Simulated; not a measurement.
# WSe2: F on a Se site, part 3 of 4

What does F on a Se site do to the electrons of WSe2 (P-3m1 host)? The defect is relaxed in a supercell and its densities are compared with the perfect crystal's.

DFT PBE, scalar-relativistic, plane waves, PAW.

### 4 The neutral defect

Contents of input.yaml:

```yaml
crystal:
  lattice:
    - [9.95356, 0.0, 0.0]
    - [-4.97678, 8.620036, 0.0]
    - [0.0, 0.0, 24.068519]
  atoms:
    - { symbol: W, position: [0.2282224722, 0.1052629349, 0.1512733336], spin: 0.47 }
    - { symbol: W, position: [0.2175507889, 0.4404061781, 0.1572212941], spin: 0.2 }
    - { symbol: W, position: [0.2207419251, 0.7761523569, 0.1567926595] }
    - { symbol: W, position: [0.5571778016, 0.1126120776, 0.156790209] }
    - { symbol: W, position: [0.5519710127, 0.441405657, 0.156536452] }
    - { symbol: W, position: [0.556279554, 0.7770446095, 0.1583345836] }
    - { symbol: W, position: [0.8928849773, 0.1158294021, 0.157218846], spin: 0.2 }
    - { symbol: W, position: [0.8901831905, 0.4431517126, 0.1566181723] }
    - { symbol: W, position: [0.8919152651, 0.781369649, 0.1565394067] }
    - { symbol: W, position: [0.1113134177, 0.2218039159, 0.8438982047] }
    - { symbol: W, position: [0.1113167189, 0.5551265287, 0.8438981519] }
    - { symbol: W, position: [0.1113109468, 0.8884621923, 0.8439083334] }
    - { symbol: W, position: [0.4446554381, 0.2218072571, 0.8439082348] }
    - { symbol: W, position: [0.4446442116, 0.5551331739, 0.8438918388] }
    - { symbol: W, position: [0.4446544917, 0.8884623183, 0.8438947494] }
    - { symbol: W, position: [0.7779915557, 0.2218010682, 0.8438981406] }
    - { symbol: W, position: [0.7779803815, 0.5551369884, 0.8438990671] }
    - { symbol: W, position: [0.777984245, 0.8884734182, 0.843891982] }
    - { symbol: F, position: [0.0894586524, 0.2437336399, 0.2123851959], spin: 0.2 }
    - { symbol: Se, position: [0.1104593588, 0.5548825494, 0.2269844004] }
    - { symbol: Se, position: [0.1136430993, 0.8960560406, 0.2255429286] }
    - { symbol: Se, position: [0.4373463338, 0.2197352891, 0.2255580309] }
    - { symbol: Se, position: [0.4396452611, 0.5497684976, 0.2270943215] }
    - { symbol: Se, position: [0.4439759528, 0.8893718671, 0.2267162959] }
    - { symbol: Se, position: [0.7784054662, 0.2228845359, 0.2269908553] }
    - { symbol: Se, position: [0.7774445755, 0.5558805835, 0.2255334013] }
    - { symbol: Se, position: [0.7835364991, 0.8936964587, 0.227085539] }
    - { symbol: Se, position: [0.2224215604, 0.1106964423, 0.9136782628] }
    - { symbol: Se, position: [0.2224314661, 0.4440200922, 0.913666008] }
    - { symbol: Se, position: [0.22244321, 0.7773488814, 0.9136665313] }
    - { symbol: Se, position: [0.5557687922, 0.110674478, 0.9136661343] }
    - { symbol: Se, position: [0.555761617, 0.4440467282, 0.9136679716] }
    - { symbol: Se, position: [0.5557636802, 0.7773532251, 0.9136639573] }
    - { symbol: Se, position: [0.8890974294, 0.1106862469, 0.91366599] }
    - { symbol: Se, position: [0.8890934357, 0.4440241883, 0.9136676588] }
    - { symbol: Se, position: [0.8890710907, 0.7773559578, 0.9136680106] }
    - { symbol: Se, position: [0.1130095099, 0.2203275826, 0.0870533581] }
    - { symbol: Se, position: [0.1132350562, 0.5538706865, 0.0870068531] }
    - { symbol: Se, position: [0.1103303641, 0.8819695562, 0.0842919639] }
    - { symbol: Se, position: [0.4514251555, 0.2230385436, 0.0842773794] }
    - { symbol: Se, position: [0.441000733, 0.5553543086, 0.0881223006] }
    - { symbol: Se, position: [0.4457952729, 0.8875331658, 0.0880820341] }
    - { symbol: Se, position: [0.7794338225, 0.2201057775, 0.0869949513] }
    - { symbol: Se, position: [0.7773844242, 0.5559371631, 0.0876320361] }
    - { symbol: Se, position: [0.7779735347, 0.8923534382, 0.088125014] }
    - { symbol: Se, position: [0.2224327395, 0.1106848082, 0.7741486028] }
    - { symbol: Se, position: [0.2224186728, 0.4440157805, 0.7741340828] }
    - { symbol: Se, position: [0.2224176502, 0.7773566943, 0.7741415785] }
    - { symbol: Se, position: [0.5557607057, 0.1106996757, 0.7741417486] }
    - { symbol: Se, position: [0.5557592977, 0.4440133748, 0.7741390722] }
    - { symbol: Se, position: [0.555761781, 0.7773557251, 0.7741322246] }
    - { symbol: Se, position: [0.8891015992, 0.1106985638, 0.7741341497] }
    - { symbol: Se, position: [0.8890926647, 0.4440250609, 0.7741383671] }
    - { symbol: Se, position: [0.8891042774, 0.777358372, 0.7741391602] }
magnetization:
  spin_polarized: true
basis:
  ecutwfc: 420
  fft_grid_basis: typed
kpoints:
  mp_grid: { grid: [3, 3, 1] }
hamiltonian:
  xc: pbe
  pseudopotentials: { kind: paw }
scf:
  occupations: { method: gaussian, width: 0.05 }
output:
  forces: true
  stress: false
  eigenvalues: true
  bader: true
  write_density: true
  volumetric_format: npy
  populations: true
```

Started as:

```sh
$ dft run input.yaml --threads 8 --pin off --max-ram 16384MiB --backend cpu --events-out ev --progress --plain --runs-dir out
```

Output:

```text
Warning: RAYON_NUM_THREADS=8 ignored (pool sized by the plan → 8); use --threads N
Engine: dft, x86_64-unknown-linux-gnu
Pseudopotentials: kind: paw
Pseudopotential: W, paw, valence charge 14, recommended cutoff 420 eV (normal), W.paw
Pseudopotential: F, paw, valence charge 7, recommended cutoff 420 eV (normal), F.paw
Pseudopotential: Se, paw, valence charge 16, recommended cutoff 420 eV (normal), Se.paw
Functional definition: PBE
  parameter kappa = 0.804
  parameter beta = 0.06672455060314922
  exchange = pbe_x(kappa = kappa, mu = beta*pi^2/3)
  correlation = pbe_c(beta = beta)
Crystal: 54 atoms, lattice volume = 2065.080 Å³
Basis set: ecut = 420 eV, 40437 PW (Γ), exchange–correlation on 144×144×324 points (8 copies of the dense FFT grid, shifted against one another)
Bands: 493, of which v1, the nominal top of the filled ones, is band 410 counted from 1 (409 counted from 0)
Symmetry: 1 space group operations
Space group: P1 (ITA 1), of the structure as read, at distance tolerance 1.3e-4 Å
Magnetic group: BNS 1.1 (UNI 1), of the structure as read, at distance tolerance 1.3e-4 Å
k-points: 5 of 9 (time reversal used)
Non-local potential: W, projectors of the file, l = 0: 3, l = 1: 2, l = 2: 2, l = 3: 1
Non-local potential: F, projectors of the file, l = 0: 2, l = 1: 2, l = 2: 1
Non-local potential: Se, projectors of the file, l = 0: 2, l = 1: 2, l = 2: 3, l = 3: 1
PAW form: soft (Blöchl's): semilocal exchange-correlation on the pseudo side does not see the compensation charge
PAW one-centre angular grid: W, 590 points (default); XC on 64 Gauss nodes
PAW one-centre angular grid: F, 110 points (default); XC on 64 Gauss nodes
PAW one-centre angular grid: Se, 590 points (default); XC on 64 Gauss nodes
Starting moments: Σ|m| = 1.07 μB on 4 of 54 sites
Initial wavefunctions: pseudopotential atomic-orbital guess
Functional: x = pbe(κ = 0.804, μ = 0.2195149727645171), c = pbe(β = 0.06672455060314922)
iter 1 solved again at ethr=2.23e-3 eV; its pass at ethr=3.10e-3 eV (dr2=1.82e1 eV) is discarded
SCF iter   1: F=—  HF=-379184.437551 eV  |F-HF|=—  |Δ(HF+E_count)|=         —  Δρ=1.31e-2 (↑1.29e-2 ↓1.31e-2)  dr2=1.84e1  dr2_m=8.52e-2  M=0.997 μB ∫|m|=1.099 μB  β_m=0.30  ethr=2.23e-3  ⟨swp⟩=1.6  Hψ=24844  notcnv=0
Mixer restart at iter 1: flushing history
preconditioner: auto → Resta (q_TF=auto, 2.339 Å⁻¹)  ε∞=3.9  [insulator: Δε(μ)=0.184 eV  Ē_g=8.698 eV  σ=0.050 eV  W_gap=0.99  n_scr=472 (ndim 8)  ℏωp=14.7 eV  f_vac=0.456  D(μ)=0.28/eV (n_scr^D=0)  ε∞_Penn≈3.9  vacuum switching on, ρ_ref=5.5e-3 e/Å³]
spin=Collinear: Resta preconditioning applied to the charge; magnetization (m = ρ↑ − ρ↓) channel mixes plain (no charge-response kernel on spin).
[... 11 lines left out ...]
SCF iter  13: F=—  HF=-379180.707303 eV  |F-HF|=—  |Δ(HF+E_count)|=   3.35e-7  Δρ=1.27e-6 (↑1.27e-6 ↓1.24e-6)  dr2=3.31e-7  dr2_m=4.32e-10  M=1.000 μB ∫|m|=1.210 μB  β_m=0.64  ethr=6.61e-11  ⟨swp⟩=2.8  Hψ=8805  notcnv=0  defer=781
SCF iter  14: F=—  HF=-379180.707303 eV  |F-HF|=—  |Δ(HF+E_count)|=   7.74e-8  Δρ=8.03e-7 (↑8.03e-7 ↓7.87e-7)  dr2=1.62e-7  dr2_m=1.44e-10  M=1.000 μB ∫|m|=1.210 μB  β_m=0.57  ethr=4.04e-11  ⟨swp⟩=2.0  Hψ=6191  notcnv=0  defer=781
SCF iter  15: F=-379180.707303 eV  HF=-379180.707303 eV  |F-HF|=4.07e-9  |Δ(HF+E_count)|=   7.45e-9  Δρ=2.56e-7 (↑2.56e-7 ↓2.52e-7)  dr2=1.45e-8  dr2_m=2.12e-11  M=1.000 μB ∫|m|=1.210 μB  ethr=1.22e-11  ⟨swp⟩=12.0  Hψ=21569  notcnv=0
SCF 1 converged in 15 iterations: F = -379180.707303 eV  dr2 = 1.45e-8
SCF converged after 15 iterations
the last check of whether an eigenvalue changes by more than its tolerance under the output density was not made (no_room)
Magnetization: 1.0000 μB (410.0000 up, 409.0000 down)
Absolute magnetization: 1.2131 μB (∫|ρ↑−ρ↓|, with the PAW one-centre terms)
Spin contamination: 0.0086 ħ² per cell (⟨S²⟩ above its minimum at these occupations)
Per-site moments (μB) at R_I (Å): [(0.4679745466749872, 1.0358388378126246), (0.025787877880106617, 0.8966224634897099), (0.01811590987443465, 1.0510351730644731), (0.018053078846520878, 1.0509815640528806), (-0.006709850268423072, 1.0445577300041926), (0.003895590247314944, 1.0482833095392894), (0.025731094843054504, 0.8962858438160864), (0.004903106911946898, 1.0495646357494723), (-0.0067283032724891854, 1.0445963604788329), (9.61751184793159e-5, 1.0507166370523195), (1.830362128423124e-5, 1.0507401681184072), (6.990493931159527e-5, 1.0507406401239807), (7.00543835026406e-5, 1.0507402067079954), (8.953678754916188e-5, 1.050727867154839), (4.19358157599274e-5, 1.0507355634566977), (1.8537152946944147e-5, 1.050740801764081), (0.00017299474060244484, 1.0507382640422978), (8.933759324188886e-5, 1.0507287455508165), (0.047232243153756966, 0.8962858438160864), (0.0013071642337947758, 1.0491224659598628), (-0.00016520054570284034, 1.0445963604788329), (-0.0001634474466397718, 1.0445577300041926), (0.007726896004506092, 1.0511628012587213), (0.0011538585508212135, 1.0482833095392894), (0.0013147386297598159, 1.0490934691153229), (-7.970069073041949e-6, 1.0539825799400178), (0.007674518341664952, 1.0512249888461056), (9.537606000325863e-6, 1.0508381333657562), (8.268559841081493e-5, 1.0507762526372366), (2.4065264195773376e-5, 1.0507891953191164), (2.4102524275078372e-5, 1.0507889539460702), (2.053382287845577e-5, 1.0507857525649187), (3.638209385251379e-5, 1.0507910646254874), (8.281283686760636e-5, 1.0507756227065197), (8.445295197460223e-5, 1.0508060425909114), (2.0779161626946546e-5, 1.0507863826897574), (-0.004565547538663787, 1.0377762417502587), (0.0009354021808691907, 1.0420982512713717), (0.0022521882792235657, 1.0360001964915888), (0.002244173994640617, 1.0358388378126246), (0.0016299304451363754, 1.049290262790963), (-0.00010710029281124833, 1.0506446278178503), (0.0009147853713675149, 1.0420227430978954), (-0.0003614794335180676, 1.0537932704370965), (0.001604458250867242, 1.0493094253459194), (-3.49552620309092e-6, 1.0507166370523195), (2.357562408609085e-5, 1.05073552386052), (-4.3031256170021606e-7, 1.0507357454753259), (-4.153340535040502e-7, 1.050736021353521), (-2.5625287783927014e-6, 1.050727867154839), (-2.7549933526396916e-7, 1.0507355634566977), (2.3608627419448324e-5, 1.0507349811588669), (8.320034923023542e-6, 1.0507446024838338), (-2.5462790359649005e-6, 1.0507287455508165)]
Free energy (F): -379180.707303 eV
Harris-Foulkes:  -379180.707303 eV  (|F-HF|=4.07e-9)
Internal energy: -379180.707303 eV  (E = F + TS)
E sigma→0 (E₀):  -379180.707303 eV
Fermi energy:    5.229710 eV
--- Per-component energies (eV) ---
  E_band       = -21730.280867
  E_kinetic    = 12460.651915
  E_local      = -630136.693965  (includes V_loc(G=0)·N_el)
  E_nonlocal   = -20747.958813
  E_hartree    = 309601.899191
  E_xc         = -8533.877574
  E_vxc        = -7839.860226  (∫ρ·V_xc dr)
  E_paw        = -221229.727825  (= ΣΔE_a)
  E_vpaw       = 5329.789141  (= ΣTr[D̂ρ^β])
  E_aug_tail   = -0.019842  (compensation charges beyond the density's cutoff)
  E_ewald      = 179405.019611
  E_smearing   = -0.000000  (= −TS)
  E_closure    = -0.000000  (closes the sum)
  Σ components = -379180.707303   (vs F -379180.707303, Δ=0.00e0)
--- Forces (eV/Å), atoms counted from 1 ---
  atom   1  W      0.00170456    -0.00691946    -0.01416705
  atom   2  W     -0.00257985     0.00515220    -0.00785749
  atom   3  W      0.00858017     0.00587654    -0.00495001
  atom   4  W      0.00138776    -0.01147160    -0.00496746
  atom   5  W      0.00922652     0.00248374    -0.00079291
  atom   6  W     -0.00903556     0.00480766    -0.00130720
  atom   7  W     -0.00281978    -0.00566814    -0.00743916
  atom   8  W     -0.00937868     0.00403367     0.00022289
  atom   9  W      0.00321925    -0.00762683    -0.00159790
  atom  10  W      0.00002389     0.00001371    -0.00004275
  atom  11  W     -0.00009620     0.00010883    -0.00028528
  atom  12  W      0.00009394    -0.00011586    -0.00025923
  atom  13  W      0.00016102    -0.00006361    -0.00025734
  atom  14  W      0.00016010     0.00014130    -0.00043812
  atom  15  W      0.00004287    -0.00000888    -0.00074819
  atom  16  W     -0.00016604     0.00003443    -0.00031677
  atom  17  W      0.00005965    -0.00000307    -0.00036033
  atom  18  W     -0.00002454    -0.00023843    -0.00046394
  atom  19  F      0.00217118     0.00109633     0.01550109
  atom  20  Se     0.00262766     0.00005628     0.00536157
  atom  21  Se    -0.00101239     0.00151648     0.00773400
  atom  22  Se    -0.00247189    -0.00016465     0.00791788
  atom  23  Se     0.00162735     0.00212520     0.00447790
  atom  24  Se     0.00103831    -0.00147603     0.00427335
  atom  25  Se     0.00270753    -0.00131247     0.00450513
  atom  26  Se    -0.00057459     0.00176290     0.00015163
  atom  27  Se     0.00037455    -0.00151133     0.00551773
  atom  28  Se     0.00033182    -0.00020210     0.00130216
  atom  29  Se    -0.00002741     0.00022314     0.00089507
  atom  30  Se     0.00003115    -0.00000013     0.00094010
  atom  31  Se     0.00000909    -0.00003928     0.00098657
  atom  32  Se     0.00007041    -0.00009139     0.00105747
  atom  33  Se    -0.00003758     0.00004726     0.00100860
  atom  34  Se    -0.00018689    -0.00009455     0.00093118
  atom  35  Se     0.00005823    -0.00001511     0.00117159
  atom  36  Se     0.00011852    -0.00000310     0.00105873
  atom  37  Se     0.00185214    -0.00123672    -0.01127705
  atom  38  Se     0.00299613     0.00344540    -0.00150972
  atom  39  Se     0.00013016     0.00157323     0.00577175
  atom  40  Se    -0.00207025    -0.00117748     0.00502714
  atom  41  Se    -0.00368154     0.00197402    -0.00013723
  atom  42  Se    -0.00163420     0.00072223     0.00625499
  atom  43  Se    -0.00069546    -0.00266197    -0.00048820
  atom  44  Se    -0.00182866     0.00344622    -0.00091327
  atom  45  Se    -0.00265969     0.00153095    -0.00025786
  atom  46  Se     0.00010431    -0.00006261    -0.00227373
  atom  47  Se    -0.00000259     0.00009776    -0.00240713
  atom  48  Se     0.00011014     0.00002846    -0.00249390
  atom  49  Se     0.00003813    -0.00009886    -0.00251501
  atom  50  Se     0.00004170    -0.00000847    -0.00224528
  atom  51  Se    -0.00010013     0.00006159    -0.00245556
  atom  52  Se    -0.00008383    -0.00003992    -0.00243434
  atom  53  Se     0.00003460    -0.00002206    -0.00220329
  atom  54  Se     0.00003414    -0.00002472    -0.00221520
  max |Σ_I F_I| component: 9.37e-6 eV/Å
--- Band table (eV; the first three rows and the last of 10) ---
[... 4 lines left out ...]
--- Löwdin populations: 54 sites ---
  site symbol       q [e]    m [muB]
     0      W     13.5755     0.7235
     1      W     13.4440     0.0553
     2      W     13.6006     0.0254
     3      W     13.6007     0.0253
     4      W     13.5978    -0.0124
     5      W     13.5903     0.0057
     6      W     13.4438     0.0552
     7      W     13.6016     0.0052
     8      W     13.5976    -0.0124
     9      W     13.5969     0.0002
    10      W     13.5968     0.0000
    11      W     13.5969     0.0001
    12      W     13.5969     0.0001
    13      W     13.5969     0.0001
    14      W     13.5969     0.0001
    15      W     13.5968     0.0000
    16      W     13.5968     0.0002
    17      W     13.5969     0.0001
    18      F      7.4483     0.0423
    19     Se     16.0868     0.0031
    20     Se     16.1033     0.0051
    21     Se     16.1031     0.0051
    22     Se     16.1072     0.0146
    23     Se     16.0978     0.0020
    24     Se     16.0867     0.0031
    25     Se     16.1008    -0.0017
    26     Se     16.1071     0.0145
    27     Se     16.0996     0.0001
    28     Se     16.0988     0.0000
    29     Se     16.0986     0.0001
    30     Se     16.0986     0.0001
    31     Se     16.0985     0.0000
    32     Se     16.0986     0.0001
    33     Se     16.0988     0.0000
    34     Se     16.0987     0.0001
    35     Se     16.0985     0.0000
    36     Se     16.1102    -0.0116
    37     Se     16.0756     0.0038
    38     Se     16.0972     0.0067
    39     Se     16.0969     0.0067
    40     Se     16.0880     0.0031
    41     Se     16.1002     0.0001
    42     Se     16.0756     0.0037
    43     Se     16.1151    -0.0021
    44     Se     16.0881     0.0031
    45     Se     16.0969    -0.0000
    46     Se     16.0969     0.0000
    47     Se     16.0969     0.0000
    48     Se     16.0969     0.0000
    49     Se     16.0969    -0.0000
    50     Se     16.0969    -0.0000
    51     Se     16.0969     0.0000
    52     Se     16.0969     0.0000
    53     Se     16.0969    -0.0000
  spilling = 0.004551 (of n_electrons = 819.000000)
--- Bader charges: 54 sites ---
  site symbol  charge [e]  shift [e]    m [muB]
     0      W      1.0488     0.0022     0.6605
     1      W      1.2121     0.0022     0.0489
     2      W      1.0832     0.0021     0.0220
     3      W      1.0829     0.0021     0.0219
     4      W      1.0880     0.0021    -0.0082
     5      W      1.0964     0.0021     0.0050
     6      W      1.2124     0.0022     0.0487
     7      W      1.0788     0.0021     0.0059
     8      W      1.0882     0.0021    -0.0082
     9      W      1.0914     0.0022     0.0001
    10      W      1.0914     0.0022     0.0000
    11      W      1.0914     0.0022     0.0001
    12      W      1.0914     0.0022     0.0001
    13      W      1.0914     0.0022     0.0001
    14      W      1.0914     0.0022     0.0001
    15      W      1.0914     0.0022     0.0000
    16      W      1.0915     0.0022     0.0002
    17      W      1.0914     0.0022     0.0001
    18      F     -0.7171     0.0006     0.0695
    19     Se     -0.5306     0.0011     0.0041
    20     Se     -0.5593     0.0011     0.0198
    21     Se     -0.5592     0.0011     0.0199
    22     Se     -0.5515     0.0010     0.0142
    23     Se     -0.5456     0.0011     0.0029
    24     Se     -0.5305     0.0011     0.0041
    25     Se     -0.5453     0.0010     0.0002
    26     Se     -0.5514     0.0010     0.0141
    27     Se     -0.5465     0.0011     0.0002
    28     Se     -0.5461     0.0011     0.0003
    29     Se     -0.5458     0.0011     0.0001
    30     Se     -0.5458     0.0011     0.0001
    31     Se     -0.5459     0.0011     0.0000
    32     Se     -0.5459     0.0011     0.0001
    33     Se     -0.5461     0.0011     0.0003
    34     Se     -0.5459     0.0011     0.0002
    35     Se     -0.5458     0.0011     0.0000
    36     Se     -0.5782     0.0013     0.0103
    37     Se     -0.5255     0.0011     0.0031
    38     Se     -0.5412     0.0012     0.0144
    39     Se     -0.5410     0.0012     0.0144
    40     Se     -0.5441     0.0011     0.0020
    41     Se     -0.5428     0.0011     0.0024
    42     Se     -0.5255     0.0011     0.0031
    43     Se     -0.5567     0.0010     0.0007
    44     Se     -0.5441     0.0011     0.0020
    45     Se     -0.5455     0.0011     0.0000
    46     Se     -0.5455     0.0011     0.0001
    47     Se     -0.5455     0.0011     0.0000
    48     Se     -0.5456     0.0011     0.0000
    49     Se     -0.5455     0.0011     0.0000
    50     Se     -0.5456     0.0011     0.0000
    51     Se     -0.5455     0.0011     0.0001
    52     Se     -0.5455     0.0011     0.0000
    53     Se     -0.5455     0.0011     0.0000
  estimated error of the sums over rays = 9.4e-4 e
```

Wall time 4.6 min (8 threads of Intel Xeon 6975P-C (Granite Rapids), shared host); peak memory 12 GiB.

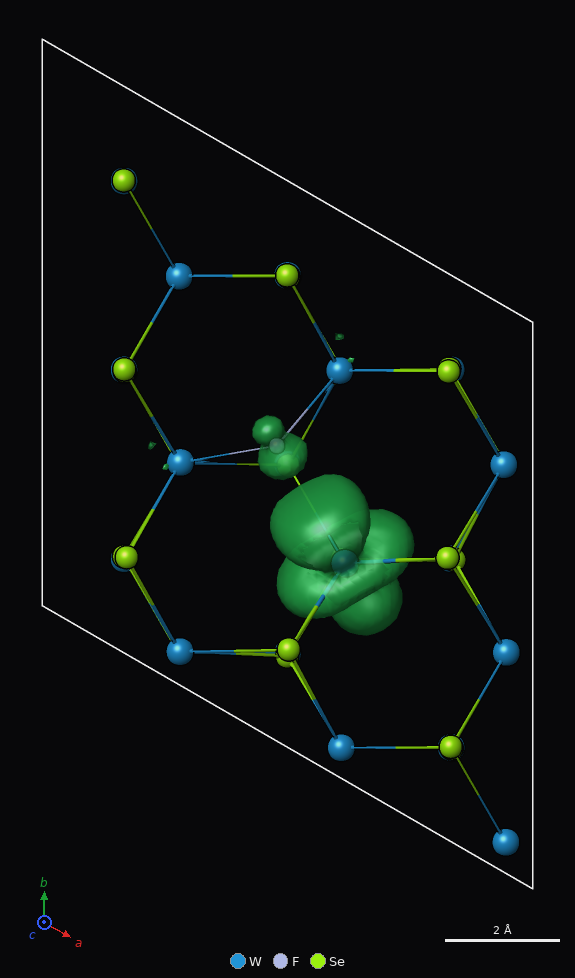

Spin density (up less down): green surfaces at +0.03 (nothing reaches −0.03) e/Å³, in the supercell (defect at the centre) seen along the c axis.

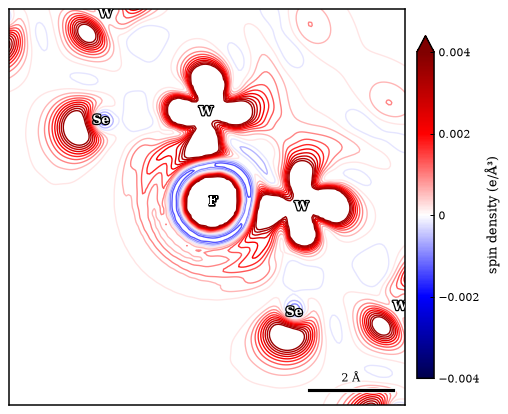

The same field as a map on a plane through the defect site (centre) and two of its neighbours.

What does the spin density show?

- The supercell carries 1.0 μB.
- The unpaired spin is localised: about 80 % lies on the atoms within 3.2 Å of the site, which are 10 % of all atoms; mostly on one W atom 2.5 Å from the site (60 %) and the F atom at the site (10 %).

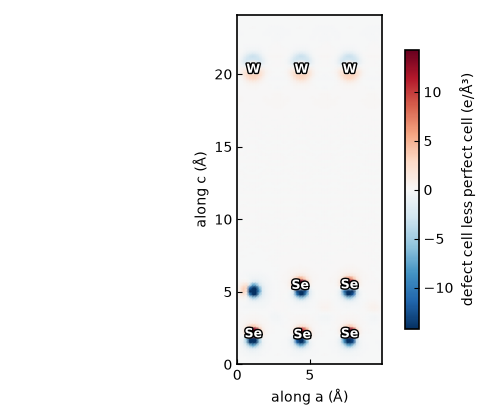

Density of the defect cell less that of the perfect one in a lattice plane of the grid's cell (edges 9.95 and 24.07 Å, at 0.220 of the third edge), which holds W and Se; moved atoms show as pairs of gain and loss.

(Continued in part 4 of 4.)
